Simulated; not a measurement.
# BaO: ε₂ with and without spin–orbit coupling

BaO in the cubic space group Fm3̄m, with a = 5.500 Å. Both runs use PBE on 8 × 8 × 8 k-points, for independent particles; one adds spin–orbit coupling. The plot shows ε₂.

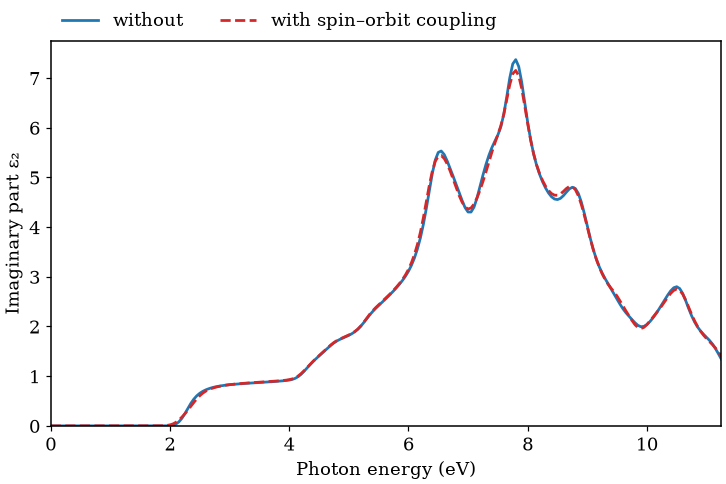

| run | smallest vertical gap (eV) | ε∞ | one peak of ε₂ (eV) |
| --- | --- | --- | --- |
| without | 1.97 | 4.40 | 7.8 |
| with spin–orbit coupling | 1.93 | 4.40 | 7.8 |

The coupling changes the smallest vertical gap by −0.04 eV. In the range drawn the two curves lie at most 3 % of the tallest peak apart. Small bumps can be left over from the k-mesh. Excitons are missing, so measured absorption is stronger near its onset. Local fields are left out. PBE as a rule gives too small a gap.

Values given without a source come from calculations.

Run times and hardware (SCF and optical response, BaO, 2 atoms, k-mesh 7×7×7, cutoff 420 eV, dense mesh 8×8×8), all on 4 threads of Intel Xeon Platinum 8375C at 2.90GHz (Ice Lake), shared host:

| level | wall time |
| --- | --- |
| PBE | 3.3 s |
| PBE, spin-orbit | 16 s |
